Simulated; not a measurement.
# HfB: what changed settings do

The task: vary one input for HfB at random, run each variation, and where one fails, undo its changes one group at a time.

Program: an electronic-structure code. Level of theory: DFT PBE, scalar-relativistic, plane waves, PAW for the reference; the trials change it, as their inputs show. These are calculated values, not measurements.

14 further runs of the same task are left out: 1 for a known fault of the program, 1 for a broken database entry, 4 that didn't finish, 8 set aside as unsound or not needed.

## Step 1: The structure to begin with

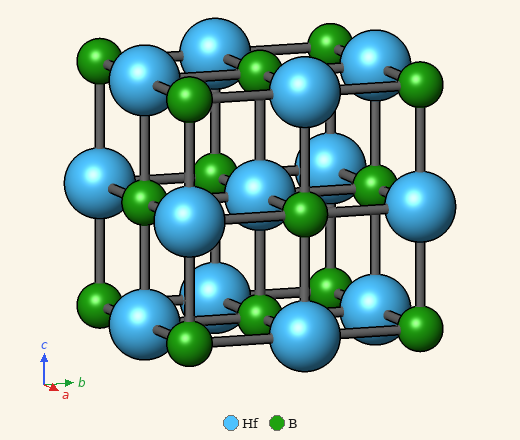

The starting structure, seen slightly off an axis (hafnium blue, boron green). Atoms on the faces are drawn again on the opposite ones. The cell drawn here is the conventional one.

As a file:

```
Hf B
1.0
     0.00000    2.31000    2.31000
     2.31000    0.00000    2.31000
     2.31000    2.31000    0.00000
Hf B
1 1
Direct
  0.50000 0.50000 0.50000
  0.00000 0.00000 0.00000
```

The structure comes from the Crystallography Open Database; it is used as listed.

## Step 2: The reference input

The input, input.yaml:

```yaml
crystal:
  lattice:
    - [0.0, 2.31, 2.31]
    - [2.31, 0.0, 2.31]
    - [2.31, 2.31, 0.0]
  atoms:
    - { symbol: Hf, position: [0.5, 0.5, 0.5] }
    - { symbol: B, position: [0.0, 0.0, 0.0] }
basis:
  ecutwfc: 420
kpoints:
  mp_grid: { grid: [8, 8, 8] }
hamiltonian:
  xc: pbe
scf:
  occupations: { method: gaussian, width: 0.1 }
output:
  forces: true
  stress: true
  eigenvalues: true
```

Its results, from an earlier run: -7938.8995 eV/atom at zero smearing, pressure 29.86 GPa, largest force 0.000 eV/Å, no gap on the mesh, in 7 SCF cycles and 1.1 s.

These settings were drawn at random to show what each does; none of the numbers is a converged property of the crystal. Energies are extrapolated to zero smearing. Many trials also carry a cap on SCF cycles, which stays when other changes are undone.

## Step 3: Trial 1

The input, input.yaml:

```yaml
crystal:
  lattice:
    - [0.0, 2.31, 2.31]
    - [2.31, 0.0, 2.31]
    - [2.31, 2.31, 0.0]
  atoms:
    - { symbol: Hf, position: [0.6066244997, 0.444857422, 0.528447734] }
    - { symbol: B, position: [0.0252478926, 0.1230245334, -0.1124550927] }
basis:
  ecutwfc: 60
  xc_grid: 4
kpoints:
  mp_grid: { grid: [8, 8, 8] }
hamiltonian:
  xc: pbe
scf:
  occupations: { method: gaussian, width: 0.1 }
  mixing:
    algorithm: anderson
    beta: 0.71
    ndim: 2
    preconditioner: kerker_dos
    q_tf: 0.92
  initial_density: { chi_scale: 0, normalization: atom }
  max_iter: 85
output:
  forces: true
  stress: true
  eigenvalues: true
```

Command:

```console
> dft run input.yaml --threads 1 --pin off --max-ram 1331MiB --backend cpu --events-out ev --progress --plain --runs-dir out
```

The program printed:

```text
Warning: basis.ecutwfc = 60 eV is below the records' recommended 420 eV, and the density's cutoff is lower with it unless basis.ecutrho_ratio is high enough to keep the records' density cutoff: compare with a run at a higher cutoff
Warning: RAYON_NUM_THREADS=1 ignored (pool sized by the plan → 1); use --threads N
Engine: dft, x86_64-unknown-linux-gnu
Pseudopotentials: kind: paw
Pseudopotential: Hf, paw, valence charge 26, recommended cutoff 420 eV (normal), Hf.paw
Pseudopotential: B, paw, valence charge 3, recommended cutoff 420 eV (normal), B.paw
Functional definition: PBE
  parameter kappa = 0.804
  parameter beta = 0.06672455060314922
  exchange = pbe_x(kappa = kappa, mu = beta*pi^2/3)
  correlation = pbe_c(beta = beta)
Crystal: 2 atoms, lattice volume = 24.653 Å³
Basis set: ecut = 60 eV, 27 PW (Γ), exchange–correlation on 36×36×36 points (64 copies of the dense FFT grid, shifted against one another)
Bands: 19, of which v1, the nominal top of the filled ones, is band 15 counted from 1 (14 counted from 0)
Symmetry: 1 space group operations
Space group: P1 (ITA 1), of the structure as read, at distance tolerance 2.9e-5 Å
k-points: 260 of 512 (time reversal used)
Non-local potential: Hf, projectors of the file, l = 0: 3, l = 1: 2, l = 2: 2, l = 3: 3
Non-local potential: B, projectors of the file, l = 0: 2, l = 1: 2, l = 2: 1
PAW form: soft (Blöchl's): semilocal exchange-correlation on the pseudo side does not see the compensation charge
PAW one-centre angular grid: Hf, 590 points (default); XC on 64 Gauss nodes
PAW one-centre angular grid: B, 110 points (default); XC on 64 Gauss nodes
Initial density: superposition of atomic densities (neutral atoms: chi_scale 0, normalization atom)
Initial wavefunctions: pseudopotential atomic-orbital guess
Functional: x = pbe(κ = 0.804, μ = 0.2195149727645171), c = pbe(β = 0.06672455060314922)
SCF iter   1: F=—  HF=-15484.610254 eV  |F-HF|=—  |Δ(HF+E_count)|=         —  Δρ=2.70e0  dr2=1.64e3  ethr=3.10e-3  ⟨swp⟩=1.0  Hψ=6776  notcnv=0
SCF iter   2: F=—  HF=-13747.458624 eV  |F-HF|=—  |Δ(HF+E_count)|=    1.74e3  Δρ=6.01e-1  dr2=6.54e1  ethr=3.10e-3  ⟨swp⟩=1.6  Hψ=8694  notcnv=0  κ⁻¹=1.0e0(r=1)
SCF iter   3: F=—  HF=-13676.784798 eV  |F-HF|=—  |Δ(HF+E_count)|=    7.07e1  Δρ=1.10e-1  dr2=2.35e0  ethr=3.10e-3  ⟨swp⟩=1.3  Hψ=7432  notcnv=0  κ⁻¹=1.0e0(r=1)
SCF iter   4: F=—  HF=-13674.433265 eV  |F-HF|=—  |Δ(HF+E_count)|=    2.35e0  Δρ=4.70e-3  dr2=7.25e-3  ethr=3.10e-3  ⟨swp⟩=1.0  Hψ=6667  notcnv=0  κ⁻¹=1.0e0(r=1)
SCF iter   5: F=—  HF=-13674.425323 eV  |F-HF|=—  |Δ(HF+E_count)|=   7.94e-3  Δρ=1.33e-3  dr2=4.13e-4  ethr=2.50e-5  ⟨swp⟩=1.1  Hψ=6369  notcnv=0  κ⁻¹=1.0e0(r=1)
SCF iter   6: F=—  HF=-13674.424587 eV  |F-HF|=—  |Δ(HF+E_count)|=   7.36e-4  Δρ=3.16e-4  dr2=1.37e-5  ethr=1.43e-6  ⟨swp⟩=1.2  Hψ=5505  notcnv=0  κ⁻¹=1.0e0(r=1)
SCF iter   7: F=—  HF=-13674.420550 eV  |F-HF|=—  |Δ(HF+E_count)|=   4.04e-3  Δρ=1.07e-4  dr2=2.21e-6  ethr=4.71e-8  ⟨swp⟩=2.0  Hψ=8295  notcnv=0  κ⁻¹=1.0e0(r=1)
SCF iter   8: F=—  HF=-13674.420548 eV  |F-HF|=—  |Δ(HF+E_count)|=   1.55e-6  Δρ=2.70e-5  dr2=1.35e-7  ethr=7.63e-9  ⟨swp⟩=1.3  Hψ=4882  notcnv=0  κ⁻¹=1.0e0(r=1)
SCF iter   9: F=-13674.420548 eV  HF=-13674.420548 eV  |F-HF|=7.88e-9  |Δ(HF+E_count)|=   9.13e-8  Δρ=7.24e-6  dr2=9.47e-9  ethr=3.45e-10  ⟨swp⟩=3.0  Hψ=11851  notcnv=0
SCF 1 converged in 9 iterations: F = -13674.420548 eV  dr2 = 9.47e-9
SCF converged after 9 iterations
Stability not checked: this state was not tested for a lower state beside it, because the mixer in use, unlike msr1, does not test its closes by its own steps (another_mixer; see scf.mixing.algorithm and scf.lower_state_search)
Free energy (F): -13674.420548 eV
Harris-Foulkes:  -13674.420548 eV  (|F-HF|=7.88e-9)
Internal energy: -13674.414773 eV  (E = F + TS)
E sigma→0 (E₀):  -13674.417660 eV
Entropy (-TS):   -0.005775 eV (-2.887 meV/atom)
Fermi energy:    27.462356 eV
--- Per-component energies (eV) ---
  E_band       = -862.695506
  E_kinetic    = 919.427619
  E_local      = -1517.064098  (includes V_loc(G=0)·N_el)
  E_nonlocal   = -379.404418
  E_hartree    = 319.381441
  E_xc         = -437.964499
  E_vxc        = -454.549607  (∫ρ·V_xc dr)
  E_paw        = -7451.496816  (= ΣΔE_a)
  E_vpaw       = -69.800699  (= ΣTr[D̂ρ^β])
  E_aug_tail   = -0.064978  (compensation charges beyond the density's cutoff)
  E_ewald      = -5127.229024
  E_smearing   = -0.005775  (= −TS)
  E_closure    = 0.000000  (closes the sum)
  Σ components = -13674.420548   (vs F -13674.420548, Δ=0.00e0)
--- Forces (eV/Å), atoms counted from 1 ---
  atom   1  Hf    -2.66341069   -33.68085570    -4.15705834
  atom   2  B      2.66300452    33.68041060     4.15637806
  max |Σ_I F_I| component: 6.80e-4 eV/Å
--- Stress (GPa, compression-positive) ---
   -22649.090995      11.927161       4.543878
       11.927162  -22170.808169      43.842421
        4.543879      43.842424  -22581.780045
  P = ⅓ Tr σ = -22467.2264 GPa (-224672.264 kbar)
--- Band table (eV; the first three rows and the last of 260) ---
  k-point 0: bands = ["-119.8513", "-110.6494", "-110.4688", "-110.0117", "-52.7558", "-51.2801", "-51.1194", "16.6888", "17.9750", "18.2737", "18.7968", "19.6581", "20.3702", "21.3004", "21.9673", "25.5184", "35.0731", "46.5844", "49.9108"]
  k-point 1: bands = ["-114.2447", "-110.3555", "-66.3023", "-65.7071", "-37.2703", "-36.3165", "-35.6489", "7.8567", "9.3882", "16.6362", "23.2757", "24.3649", "25.3584", "28.2799", "29.9045", "30.9923", "34.6378", "46.2420", "51.8330"]
  k-point 2: bands = ["-114.8015", "-110.4058", "-56.1971", "-55.6757", "-37.4544", "-28.8078", "-27.6957", "-8.8950", "-7.4774", "0.4386", "24.1471", "24.9021", "25.6508", "28.7909", "30.1723", "31.4009", "33.8233", "45.5966", "51.5808"]
  k-point 259: bands = ["-110.1014", "-69.5742", "-63.5278", "-63.2061", "-15.9868", "-13.0792", "-11.7395", "17.8086", "18.6274", "19.4965", "19.9731", "20.4911", "26.8588", "30.5473", "30.6292", "33.2406", "33.9402", "55.2637", "56.5812"]
```

Run time: 1.3 s. Hardware: 1 thread of an x86-64 CPU, shared host; peak memory 0.31 GiB.

The run converges in 9 SCF iterations on 260 irreducible k-points: energy 1102 eV per atom above the reference, pressure -22467 GPa, largest force 34.041 eV/Å, no gap on the mesh. It warns that the cutoff lies under the recommended one.

## Step 4: Trial 2

input.yaml: that of step 2 with these lines changed.

```diff
@@ -11,5 +11,6 @@
 kpoints:
-  mp_grid: { grid: [8, 8, 8] }
+  mp_grid: { kspacing: 0.32 }
 hamiltonian:
   xc: pbe
+  hubbard: { sites: [{ species: Hf, l: d, u: 3.3, j: 0.33 }] }
 scf:
```

Command:

```console
> dft run input.yaml --threads 1 --pin off --max-ram 1331MiB --backend cpu --events-out ev --progress --plain --runs-dir out
```

The program printed:

```text
Warning: RAYON_NUM_THREADS=1 ignored (pool sized by the plan → 1); use --threads N
Hf: projections on atomic orbitals take those of the free atom [Kr 4d10] 4f14 5s2 5p6 5d2 6s2, of charge +0.00 (hamiltonian.pseudopotentials.projection_atoms); the dataset's partial waves leave at most 4.9e-5 of an orbital's norm unspanned inside its sphere
B: projections on atomic orbitals take those of the free atom [He] 2s2 2p1, of charge +0.00 (hamiltonian.pseudopotentials.projection_atoms); the dataset's partial waves leave at most 3.0e-9 of an orbital's norm unspanned inside its sphere
Engine: dft, x86_64-unknown-linux-gnu
Pseudopotentials: kind: paw
Pseudopotential: Hf, paw, valence charge 26, recommended cutoff 420 eV (normal), Hf.paw
Pseudopotential: B, paw, valence charge 3, recommended cutoff 420 eV (normal), B.paw
Functional definition: PBE
  parameter kappa = 0.804
  parameter beta = 0.06672455060314922
  exchange = pbe_x(kappa = kappa, mu = beta*pi^2/3)
  correlation = pbe_c(beta = beta)
Crystal: 2 atoms, lattice volume = 24.653 Å³
Basis set: ecut = 420 eV, 531 PW (Γ), exchange–correlation on 48×48×48 points (8 copies of the dense FFT grid, shifted against one another)
Bands: 19, of which v1, the nominal top of the filled ones, is band 15 counted from 1 (14 counted from 0)
Symmetry: 48 space group operations
Space group: Fm-3m (ITA 225), of the structure as read, at distance tolerance 2.9e-5 Å
k-points: 29 of 512
Non-local potential: Hf, projectors of the file, l = 0: 3, l = 1: 2, l = 2: 2, l = 3: 3
Non-local potential: B, projectors of the file, l = 0: 2, l = 1: 2, l = 2: 1
PAW form: soft (Blöchl's): semilocal exchange-correlation on the pseudo side does not see the compensation charge
PAW one-centre angular grid: Hf, 590 points (default); XC on 64 Gauss nodes
PAW one-centre angular grid: B, 110 points (default); XC on 64 Gauss nodes
Initial density: superposition of atomic densities (chi_scale 0.1, normalization cell, long waves kept (reshape's long-wave potential 0.00 eV rms))
Initial wavefunctions: pseudopotential atomic-orbital guess
Functional: x = pbe(κ = 0.804, μ = 0.2195149727645171), c = pbe(β = 0.06672455060314922)
SCF iter   1: F=—  HF=-15875.568444 eV  |F-HF|=—  |Δ(HF+E_count)|=         —  Δρ=9.62e-2  dr2=3.30e0  ethr=3.10e-3  ⟨swp⟩=4.9  Hψ=2269  notcnv=0
preconditioner: auto → Kerker (q_TF=auto, 2.803 Å⁻¹)  [metal: Δε(μ)=0.018 eV  Ē_g=17.669 eV  σ=0.100 eV  W_gap=0.10  n_scr=14 (ndim 8)  ℏωp=38.9 eV  f_vac=0.000  D(μ)=1.85/eV (n_scr^D=14)]
SCF iter   2: F=—  HF=-15874.837799 eV  |F-HF|=—  |Δ(HF+E_count)|=   7.31e-1  Δρ=4.40e-2  dr2=6.61e-1  ethr=3.10e-3  ⟨swp⟩=3.3  Hψ=1234  notcnv=0  defer=15
SCF iter   3: F=—  HF=-15874.751622 eV  |F-HF|=—  |Δ(HF+E_count)|=   8.62e-2  Δρ=1.33e-2  dr2=4.07e-2  ethr=2.28e-3  ⟨swp⟩=2.3  Hψ=1215  notcnv=0  defer=15
SCF iter   4: F=—  HF=-15874.710080 eV  |F-HF|=—  |Δ(HF+E_count)|=   4.15e-2  Δρ=6.38e-3  dr2=4.11e-3  ethr=1.40e-4  ⟨swp⟩=2.2  Hψ=1117  notcnv=0  defer=12
SCF iter   5: F=—  HF=-15874.717663 eV  |F-HF|=—  |Δ(HF+E_count)|=   7.58e-3  Δρ=1.56e-3  dr2=3.82e-4  ethr=1.42e-5  ⟨swp⟩=2.0  Hψ=997  notcnv=0  defer=12
SCF iter   6: F=—  HF=-15874.717368 eV  |F-HF|=—  |Δ(HF+E_count)|=   2.95e-4  Δρ=3.36e-4  dr2=2.09e-5  ethr=1.32e-6  ⟨swp⟩=2.2  Hψ=862  notcnv=0  defer=12
SCF iter   7: F=—  HF=-15874.717368 eV  |F-HF|=—  |Δ(HF+E_count)|=   1.64e-7  Δρ=8.10e-5  dr2=1.11e-6  ethr=7.21e-8  ⟨swp⟩=2.1  Hψ=970  notcnv=0  defer=12
SCF iter   8: F=-15874.717368 eV  HF=-15874.717368 eV  |F-HF|=7.63e-9  |Δ(HF+E_count)|=   7.69e-8  Δρ=1.69e-5  dr2=3.75e-8  ethr=3.45e-10  ⟨swp⟩=8.3  Hψ=3038  notcnv=0
SCF 1 converged in 8 iterations: F = -15874.717368 eV  dr2 = 3.75e-8
SCF converged after 8 iterations
Free energy (F): -15874.717368 eV
Harris-Foulkes:  -15874.717368 eV  (|F-HF|=7.63e-9)
Internal energy: -15874.711884 eV  (E = F + TS)
E sigma→0 (E₀):  -15874.714626 eV
Entropy (-TS):   -0.005483 eV (-2.742 meV/atom)
Fermi energy:    20.032010 eV
--- Per-component energies (eV) ---
  E_band       = 119.668838
  E_kinetic    = 479.250685
  E_local      = -5010.202897  (includes V_loc(G=0)·N_el)
  E_nonlocal   = -1229.694914
  E_hartree    = 2386.137853
  E_xc         = -335.230897
  E_vxc        = -308.356998  (∫ρ·V_xc dr)
  E_hubbard    = 3.036993  (on-site DFT+U / exact-exchange correction)
  E_vhub       = 1.604070  (the Hubbard potential's part of the band-sum identity)
  E_paw        = -7008.714139  (= ΣΔE_a)
  E_vpaw       = 1414.797084  (= ΣTr[D̂ρ^β])
  E_aug_tail   = -0.000005  (compensation charges beyond the density's cutoff)
  E_ewald      = -5159.294563
  E_smearing   = -0.005483  (= −TS)
  E_closure    = 0.000000  (closes the sum)
  Σ components = -15874.717368   (vs F -15874.717368, Δ=0.00e0)
--- DFT+U+J on-site energies (Liechtenstein; fll double counting; per corrected site; eV) ---
  site 0 (l=d): U=3.3000  J=0.3300  Tr N=3.0101  E_int=12.769274  E_dc=9.732282  E_U=3.036993
--- Forces (eV/Å), atoms counted from 1 ---
  atom   1  Hf     0.00000000     0.00000000    -0.00000000
  atom   2  B     -0.00000000     0.00000000     0.00000000
  max |Σ_I F_I| component: 1.20e-28 eV/Å
--- Stress (GPa, compression-positive) ---
       34.744654       0.000000       0.000000
        0.000000      34.744654       0.000000
       -0.000000       0.000000      34.744654
  P = ⅓ Tr σ = 34.7447 GPa (347.447 kbar)
--- Band table (eV; the first three rows and the last of 29) ---
  k-point 0: bands = ["-40.3878", "-8.8738", "-8.8738", "-8.8738", "9.6306", "9.6414", "9.6414", "9.6414", "9.7261", "9.7261", "9.7261", "10.1666", "22.5335", "22.5335", "22.5335", "23.8841", "23.8841", "23.8841", "24.0927"]
  k-point 1: bands = ["-40.3804", "-8.9842", "-8.8849", "-8.8849", "9.6344", "9.6396", "9.6504", "9.6504", "9.7171", "9.7171", "9.7265", "10.6168", "21.1267", "21.5522", "21.5522", "23.1868", "23.1868", "24.6011", "26.6585"]
  k-point 2: bands = ["-40.3591", "-9.2429", "-8.9120", "-8.9120", "9.6264", "9.6566", "9.6712", "9.6712", "9.6982", "9.6982", "9.7274", "11.8440", "19.1168", "19.9351", "19.9351", "24.2855", "24.2855", "25.2289", "29.6747"]
  k-point 28: bands = ["-40.3273", "-9.3225", "-9.3225", "-9.1298", "9.6647", "9.6698", "9.6698", "9.6840", "9.6948", "9.6978", "9.6978", "14.3037", "18.5658", "18.7128", "18.7128", "25.6047", "25.6047", "27.7517", "28.1988"]
Occupation matrices written to <dir>
```

Wall time 2.5 s (1 thread of an x86-64 CPU, shared host); peak memory 0.34 GiB.

The run converges in 8 SCF iterations on 29 irreducible k-points: pressure 34.74 GPa, no gap on the mesh. It warns that the count of filled bands differs between k-points. Under a U the state reached may not be the lowest.

## Step 5: Trial 3

input.yaml: that of step 2 with these lines changed.

```diff
@@ -9,3 +9,4 @@
 basis:
-  ecutwfc: 420
+  ecutwfc: "16 Ha"
+  xc_grid: 1
 kpoints:
@@ -15,3 +16,3 @@
 scf:
-  occupations: { method: gaussian, width: 0.1 }
+  occupations: { method: fermi_dirac, width: "0.005 Ry" }
 output:
@@ -20 +21,2 @@
   eigenvalues: true
+  populations: true
```

Command:

```console
> dft run input.yaml --threads 1 --pin off --max-ram 1331MiB --backend cpu --events-out ev --progress --plain --runs-dir out
```

The program printed:

```text
[... 32 lines left out ...]
SCF 1 converged in 7 iterations: F = -15877.810223 eV  dr2 = 4.23e-10
SCF converged after 7 iterations
Free energy (F): -15877.810223 eV
Harris-Foulkes:  -15877.810223 eV  (|F-HF|=6.80e-10)
Internal energy: -15877.791868 eV  (E = F + TS)
E sigma→0 (E₀):  -15877.801046 eV
Entropy (-TS):   -0.018355 eV (-9.177 meV/atom)
Fermi energy:    19.721813 eV
--- Per-component energies (eV) ---
  E_band       = 120.954693
  E_kinetic    = 479.001674
  E_local      = -5013.101865  (includes V_loc(G=0)·N_el)
  E_nonlocal   = -1229.690305
  E_hartree    = 2389.082128
  E_xc         = -335.090051
  E_vxc        = -308.229817  (∫ρ·V_xc dr)
  E_paw        = -7008.698883  (= ΣΔE_a)
  E_vpaw       = 1414.810590  (= ΣTr[D̂ρ^β])
  E_aug_tail   = -0.000003  (compensation charges beyond the density's cutoff)
  E_ewald      = -5159.294563
  E_smearing   = -0.018355  (= −TS)
  E_closure    = 0.000000  (closes the sum)
  Σ components = -15877.810223   (vs F -15877.810223, Δ=0.00e0)
--- Forces (eV/Å), atoms counted from 1 ---
  atom   1  Hf     0.00000000    -0.00000000    -0.00000000
  atom   2  B     -0.00000000     0.00000000    -0.00000000
  max |Σ_I F_I| component: 8.64e-29 eV/Å
--- Stress (GPa, compression-positive) ---
       29.866352       0.000000       0.000000
        0.000000      29.866352       0.000000
        0.000000       0.000000      29.866352
  P = ⅓ Tr σ = 29.8664 GPa (298.664 kbar)
--- Band table (eV; the first three rows and the last of 29) ---
  k-point 0: bands = ["-40.2209", "-8.7221", "-8.7221", "-8.7221", "9.7894", "9.7899", "9.7899", "9.7899", "9.8810", "9.8810", "9.8810", "10.0929", "21.8287", "21.8287", "21.8287", "23.6971", "23.6971", "23.6971", "23.8456"]
  k-point 1: bands = ["-40.2143", "-8.8349", "-8.7335", "-8.7335", "9.7835", "9.7964", "9.7991", "9.7991", "9.8718", "9.8718", "9.8814", "10.5412", "20.5885", "21.1895", "21.1895", "22.6282", "22.6282", "24.2661", "26.4442"]
  k-point 2: bands = ["-40.1983", "-9.0975", "-8.7610", "-8.7610", "9.7742", "9.8144", "9.8208", "9.8208", "9.8522", "9.8522", "9.8824", "11.7399", "18.6858", "19.6330", "19.6330", "23.6694", "23.6694", "24.8592", "29.4696"]
  k-point 28: bands = ["-40.1602", "-9.1844", "-9.1844", "-8.9854", "9.8179", "9.8236", "9.8236", "9.8319", "9.8482", "9.8482", "9.8545", "14.0158", "18.3306", "18.3306", "18.3836", "25.1787", "25.1787", "27.5373", "27.6637"]
--- Löwdin populations: 2 sites ---
  site symbol       q [e]
     0     Hf     25.4270
     1      B      3.5503
  spilling = 0.000782 (of n_electrons = 29.000000)
```

Wall time 1.5 s (1 thread of an x86-64 CPU, shared host); peak memory 0.34 GiB.

The run converges in 7 SCF iterations on 29 irreducible k-points: energy 1.02 meV per atom below the reference, pressure 29.87 GPa, no gap on the mesh.

(Continued in part 2 of 2.)
